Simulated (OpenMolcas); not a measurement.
**Single-point calculation of GeNH$_{3}$Cl (part 1 of 2)**

- system: GeNH$_{3}$Cl, multiplicity 4, SMILES [NH2][GeH][Cl]
- method: B3LYP/6-31G*, UKS (OpenMolcas 26.06)

The geometry is that of the parent species in another charge or spin state. The geometry comes from this level: PBE0-D4/def2-TZVP.

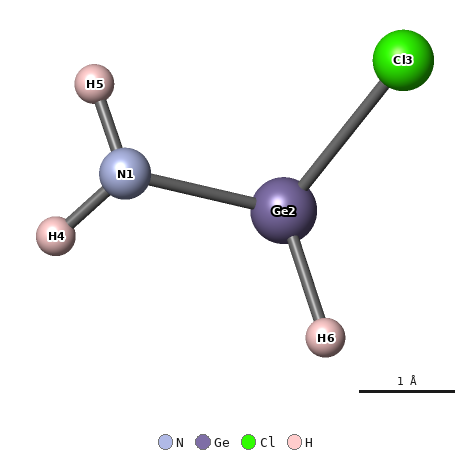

The input geometry (ball-and-stick view, seen on its broad side; atoms are numbered from 1 in the order of the input). Sticks mark near contacts.

**Key numbers**

| quantity | value |
| --- | --- |
| outcome | converged |
| total energy | −2593.297476 hartree |
| basis functions | 75 |
| ⟨S²⟩ | 3.756 |
| dipole moment | 3.93 debye |
| hardware | 1 thread of Arm Neoverse V2, 24 GiB of memory available, shared host |
| wall time | 40 s |
| peak memory | 0.43 GiB |

**Input**
```
* ClGeH3N Kohn-Sham DFT
>>> EXPORT MOLCAS_PRINT=2
&gateway
baslib = $CurrDir
coord = mol.xyz
basis = 6-31Gs
group = NoSym
&seward
gridinput
Grid=UltraFine
End of Grid
&scf
uhf
spin = 4
ksdft = B3LYP
thresholds = 1e-10 1e-07 1e-07 1e-05
prorbitals = 1 1
```

**File mol.xyz**
```
6

N     -0.446300     0.317900    -0.788300
Ge     0.075400    -0.151000     0.908100
Cl     1.243000    -1.956900     0.623300
H     -0.984500     1.171200    -0.861400
H     -0.888700    -0.414300    -1.327200
H      1.043200     0.969100     1.399300
```

Command:
```bash
export MOLCAS_MEM=1860
pymolcas mol.inp > mol.log
```

**Log**
```
--- Start Module: gateway ---

                                              &GATEWAY

                       available to each process: 1.9 GB of memory, 1 thread

 Basis Set     1 Label: N.6-31GS
 Basis set is read from library:.
 basistype.tbl is not found

 Basis Set     2 Label: GE.6-31GS
 Basis set is read from library:.
 basistype.tbl is not found

 Basis Set     3 Label: CL.6-31GS
 Basis set is read from library:.
 basistype.tbl is not found

 Basis Set     4 Label: H.6-31GS
 Basis set is read from library:.
 basistype.tbl is not found

++    Symmetry information:
      ---------------------

                    Character Table for C1

                             E
                    a        1  x, y, xy, Rz, z, xz, Ry, yz, Rx, I
--

++    Basis set information:
      ----------------------

      Basis set label: N.6-31GS.........

      Electronic valence basis set:
      ------------------
      Associated Effective Charge   7.000000 au
      Associated Actual Charge      7.000000 au
      Nuclear Model: Point charge

      Shell  nPrim  nBasis  Cartesian Spherical Contaminant
         s      10       3        X
         p       4       2        X
         d       1       1        X

      Basis set label: GE.6-31GS.........

      Electronic valence basis set:
      ------------------
      Associated Effective Charge  32.000000 au
      Associated Actual Charge     32.000000 au
      Nuclear Model: Point charge

      Shell  nPrim  nBasis  Cartesian Spherical Contaminant
         s      22       5        X
         p      16       4        X
         d       5       3        X

      Basis set label: CL.6-31GS.........

      Electronic valence basis set:
      ------------------
      Associated Effective Charge  17.000000 au
      Associated Actual Charge     17.000000 au
      Nuclear Model: Point charge

      Shell  nPrim  nBasis  Cartesian Spherical Contaminant
         s      16       4        X
         p      10       3        X
         d       1       1        X

      Basis set label: H.6-31GS.........

      Electronic valence basis set:
      ------------------
      Associated Effective Charge   1.000000 au
      Associated Actual Charge      1.000000 au
      Nuclear Model: Point charge

      Shell  nPrim  nBasis  Cartesian Spherical Contaminant
         s       4       2        X
--

++    Molecular structure info:
      -------------------------

                    ************************************************
                    **** Cartesian Coordinates / bohr, angstrom ****
                    ************************************************

     Center  Label                x              y              z                     x              y              z
        1      N1              -0.843385       0.600744      -1.489671             -0.446300       0.317900      -0.788300
        2      GE2              0.142485      -0.285349       1.716060              0.075400      -0.151000       0.908100
        3      CL3              2.348930      -3.698005       1.177866              1.243000      -1.956900       0.623300
        4      H4              -1.860435       2.213247      -1.627810             -0.984500       1.171200      -0.861400
        5      H5              -1.679400      -0.782914      -2.508045             -0.888700      -0.414300      -1.327200
        6      H6               1.971362       1.831334       2.644294              1.043200       0.969100       1.399300

                    ***************************************
                    *    InterNuclear Distances / bohr    *
                    ***************************************

               1 N1            2 GE2           3 CL3           4 H4            5 H5            6 H6
    1 N1       0.000000
    2 GE2      3.468979        0.000000
    3 CL3      5.982129        4.099301        0.000000
    4 H4       1.911450        4.629918        7.780326        0.000000
    5 H5       1.910632        4.627083        6.189599        3.128029        0.000000
    6 H6       5.150419        2.947330        5.732936        5.751470        6.834394        0.000000

                    *******************************************
                    *    InterNuclear Distances / angstrom    *
                    *******************************************

               1 N1            2 GE2           3 CL3           4 H4            5 H5            6 H6
    1 N1       0.000000
    2 GE2      1.835705        0.000000
    3 CL3      3.165606        2.169257        0.000000
    4 H4       1.011496        2.450047        4.117171        0.000000
    5 H5       1.011063        2.448547        3.275395        1.655282        0.000000
    6 H6       2.725484        1.559660        3.033739        3.043547        3.616606        0.000000

                    **************************************
                    *    Valence Bond Angles / degree    *
                    **************************************
                          Atom centers                 Phi
                      4 H4       1 N1       5 H5       109.85
--

            Nuclear Potential Energy            259.07680027 au

--- Stop Module: gateway /rc=_RC_ALL_IS_WELL_ ---

--- Start Module: seward ---

                                              &SEWARD

                       available to each process: 1.9 GB of memory, 1 thread

               SEWARD will generate:
                  Multipole Moment integrals up to order  2
                  Kinetic Energy integrals
                  Nuclear Attraction integrals (point charge)
                  One-Electron Hamiltonian integrals
                  Velocity integrals
                  Orbital angular momentum around (  0.6296  -1.1016   1.1569 )
                  Velocity quadrupole around (  0.6296  -1.1016   1.1569 )
                  Two-Electron Repulsion integrals

                   Integrals are discarded if absolute value <: 1.00E-14
                   Integral cutoff threshold is set to       <: 1.00E-16

            Nuclear Potential Energy            259.07680027 au

      Basis set specifications :
      Symmetry species         a
      Basis functions           75

--- Stop Module: seward /rc=_RC_ALL_IS_WELL_ ---
--- Module seward spent 1 second ---

--- Start Module: scf ---

                                                &SCF

                       available to each process: 1.9 GB of memory, 1 thread

++    Input section:
      --------------

      Header of the integral files:

      Cartesian coordinates in angstrom:
      -----------------------------------------------------
      No.  Label        X            Y            Z
      -----------------------------------------------------
       1   N1        -0.44630000   0.31790000  -0.78830000
       2   GE2        0.07540000  -0.15100000   0.90810000
       3   CL3        1.24300000  -1.95690000   0.62330000
       4   H4        -0.98450000   1.17120000  -0.86140000
       5   H5        -0.88870000  -0.41430000  -1.32720000
       6   H6         1.04320000   0.96910000   1.39930000
      -----------------------------------------------------
      Nuclear repulsion energy =  259.07680027
--

++    Orbital specifications:
      -----------------------

      Symmetry species               1
                                     a
      Frozen orbitals                0
      Start temperature = 0.500
      End temperature   = 0.010
      Temperature Factor= 0.460
      Deleted orbitals               0
      Total number of orbitals      75
      Number of basis functions     75
--

      Molecular charge                           0.000

      Numerical integration parameters
      --------------------------------
      Radial quadrature type:                         MHL
      Size of radial grid:                            99
      Lebedev angular grid:                           41
      Angular grid pruned with the crowding factor:  1.00E+10
                                 and fading factor:  1.00E+01
      Screening threshold for integral computation:   1.00E-11
      Radial quadrature accuracy:                     1.00E-25
      Maximum batch size:                             128
      AO values are stored on disk
      The same grid will be used for all iterations.

      DFT functional specifications
      -----------------------------
      Using Libxc version: 6.2.2
      Please cite the following reference:
      S. Lehtola, C. Steigemann, M. J.T. Oliveira, and M. A.L. Marques.,  SoftwareX 7, 1–5 (2018) doi:10.1016/j.softx.2017.11.002

      * B3LYP

++    Optimization specifications:
      ----------------------------

      SCF Algorithm: Conventional USCF
      D(i)-D(i-1) density differences are used
      Number of density matrices in core                 5
      Maximum number of NDDO SCF iterations            400
      Maximum number of HF SCF iterations              400
      Threshold for SCF energy change             1.00E-10
      Threshold for density matrix                1.00E-07
      Threshold for Fock matrix                   1.00E-07
      Threshold for linear dependence             1.00E-09
      Threshold at which DIIS is turned on        1.50E-01
      Maximum depth in the DIIS procedure                5
      Maximum depth in the BFGS Hessian update          30
      Threshold at which QNR/C2DIIS is turned on  7.50E-02
      Threshold for Norm(delta) (QNR/C2DIIS)      1.00E-05
      All orbitals punched on: UHFORB
--

      Input vectors read from INPORB
      Orbital file label: *Guess orbitals

++ Convergence information
                               UHF B3LYP      iterations: Energy and convergence statistics

Iter     Tot. B3LYP      One-elec.       Two-elec.     Energy      Max Dij or  Max Fij      DNorm      TNorm      AccCon     Time
         Energy          Energy          Energy        Change      Delta Norm                                                in Sec.

 The total and one-electron energies are shifted by a value of      2000. a.u.

   1  -584.852998318 -2180.793470398  1336.863671815   0.00E+00    2.74E-01*   1.49E+01*    5.68E+01   5.78E+02   None         1.
   2  -584.336484305 -2233.862812148  1390.449527578   5.17E-01*   2.12E-01*   4.53E-01*    5.50E+01   5.86E+02   EDIIS        1.
   3  -587.290589976 -2202.987179630  1356.619789389  -2.95E+00*   1.43E-01*   3.36E-01*    2.96E+01   5.84E+02   EDIIS        1.
   4  -592.211281386 -2204.795236258  1353.507154607  -4.92E+00*   3.10E-01*   2.74E-01*    6.19E+00   5.80E+02   EDIIS        1.
   5  -592.454836696 -2223.232682023  1371.701045062  -2.44E-01*   7.16E-02*   1.55E-01*    4.15E+00   5.87E+02   EDIIS        1.
   6  -593.195893684 -2213.343177924  1361.070483975  -7.41E-01*   3.91E-01*   1.14E-01*    2.50E+00   5.83E+02   EDIIS        1.
   7  -593.008979566 -2210.783140421  1358.697360590   1.87E-01*   2.47E-01*   3.57E-02*    2.98E+00   5.83E+02   EDIIS        1.
   8  -593.293498192 -2216.146816352  1363.776517894  -2.85E-01*   1.31E-01*   1.82E-02*    1.87E+00   5.84E+02   EDIIS        1.
   9  -593.292894210 -2211.574856464  1359.205161989   6.04E-04*   1.24E-01*   1.15E-02*    6.75E-01   5.83E+02   EDIIS        1.

       Fermi aufbau procedure completed!
      nOcc(alpha)=   31
      nOcc(beta) =   28
```
